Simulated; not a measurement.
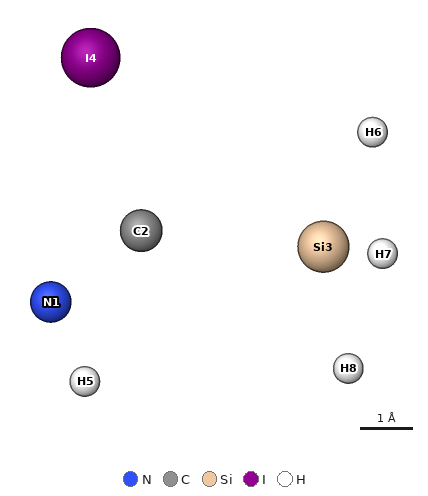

Figure 1. The input geometry (ball-and-stick view, seen at a tilt; atoms are numbered from 1 in the order of the input). Sticks are drawn by distance; a stretched bond gets none, so the picture shows separate pieces.

CH$_{4}$INSi: single-point calculation

- system: CH$_{4}$INSi
- method: RKS SVWN5/def2-TZVPP

Some settings of this run were made unusual or wrong on purpose. The geometry comes from this level: PBE0-D4/def2-TZVP. Figures and captions count atoms from 1; the log counts them from 0 in places.

### Output
```
Functional definition: SVWN5
  name "SVWN5"
  cite "Dirac, Proc. Camb. Phil. Soc. 26, 376 (1930) doi:10.1017/S0305004100016108"
  cite "Slater, Phys. Rev. 81, 385 (1951) doi:10.1103/PhysRev.81.385"
  cite "Vosko, Wilk & Nusair, Can. J. Phys. 58, 1200 (1980) doi:10.1139/p80-159"
  exchange = slater_x
  correlation = vwn5_c
1226 factors; their error is unknown
mean field evaluation 1: about -18448.0594 eV, gradient 1.0e2 eV
mean field evaluation 2: about -17905.3193 eV, gradient 2.3e2 eV
mean field evaluation 4: about -18195.7540 eV, gradient 1.5e2 eV
mean field evaluation 8: about -18480.0142 eV, gradient 1.7e0 eV
mean field evaluation 16: about -18480.0595 eV, gradient 9.5e-2 eV
mean field evaluation 32: about -18480.0624 eV, gradient 2.4e-6 eV
mean field evaluation 64: about -18480.0580 eV, gradient 5.2e-1 eV
mean field evaluation 96: about -18480.0315 eV, gradient 1.8e-1 eV
mean field evaluation 128: about -18478.6105 eV, gradient 1.5e1 eV
mean field evaluation 160: about -18477.8397 eV, gradient 9.6e0 eV
mean field evaluation 192: about -18480.0559 eV, gradient 4.5e-1 eV
mean field evaluation 224: about -18477.7736 eV, gradient 1.8e1 eV
mean field evaluation 256: about -18480.0442 eV, gradient 1.3e0 eV
mean field evaluation 288: about -18480.0325 eV, gradient 6.8e-1 eV
mean field evaluation 320: about -18476.6930 eV, gradient 1.2e1 eV
mean field -18480.06244546 eV, -679.1297686345 hartree, gradient 1.1e-6 eV, S^2 0.000000; 16 other end points of the search recorded, 0 dependent functions left out
the calculation of the forces begins
reference -18480.06249814 eV, -679.1297705704 hartree; 28, 28 occupied and 182, 182 virtual orbitals, 1226 factors
Total energy: -18480.06249814 eV, -679.1297705704 hartree
Atom 0 at    -0.805337     2.997833    -1.748533 Å, force     1.783991    -2.230759     2.519824 eV/Å
Atom 1 at    -0.952645     0.722465    -1.145465 Å, force     0.540294     3.461218    -0.873411 eV/Å
Atom 2 at     0.926902    -1.206182     1.203604 Å, force     0.459056    -0.554694     0.719451 eV/Å
Atom 3 at    -3.771410    -1.542794    -2.994675 Å, force     0.368438     0.341379     0.260374 eV/Å
Atom 4 at     0.588240     3.908368    -0.766333 Å, force    -2.346171    -1.874105    -1.588805 eV/Å
Atom 5 at     2.199187    -3.290059    -0.164636 Å, force    -0.753668     1.232120     0.781346 eV/Å
Atom 6 at    -0.826338    -2.216098     3.137422 Å, force     1.025695     0.591519    -1.137618 eV/Å
Atom 7 at     2.815257     0.518376     2.372979 Å, force    -1.077636    -0.966678    -0.681159 eV/Å
Dipole moment:     0.729337    -0.087708     0.674487 e Å
```

This output came from the following input.

### Input file
```yaml
crystal:
  periodic: [false, false, false]
  atoms:
    - {symbol: N, position_ang: [-0.805337, 2.997833, -1.748533]}
    - {symbol: C, position_ang: [-0.952645, 0.722465, -1.145465]}
    - {symbol: Si, position_ang: [0.926902, -1.206182, 1.203604]}
    - {symbol: I, position_ang: [-3.771410, -1.542794, -2.994675]}
    - {symbol: H, position_ang: [0.588240, 3.908368, -0.766333]}
    - {symbol: H, position_ang: [2.199187, -3.290059, -0.164636]}
    - {symbol: H, position_ang: [-0.826338, -2.216098, 3.137422]}
    - {symbol: H, position_ang: [2.815257, 0.518376, 2.372979]}
basis:
  gaussian: {orbitals: def2-TZVPP, nuclear_model: gaussian}
hamiltonian: {xc: {name: SVWN5}}
output: {forces: true}
```

Launch command:
```bash
dft run in.yaml --threads 4 --pin off --events-out ev --progress --plain --max-ram 10444MiB
```

### What the run reported

| quantity | value |
| --- | --- |
| outcome | converged |
| total energy | −18480.0625 eV |
| SCF solution under orbital rotations | stable |
| largest force (length of the vector) | 3.809 eV/Å |
| dipole moment | 4.79 D |
| hardware | 4 threads of Arm Neoverse V2, 23 GiB of memory available, shared host |
| wall time | 23 s (CPU time 80 s) |
| peak memory | 0.42 GiB |

A setting was made wrong on purpose: the coordinates are scaled as if typed in the wrong unit. The run converged all the same; its numbers are those of the faulty input and shouldn't be used.
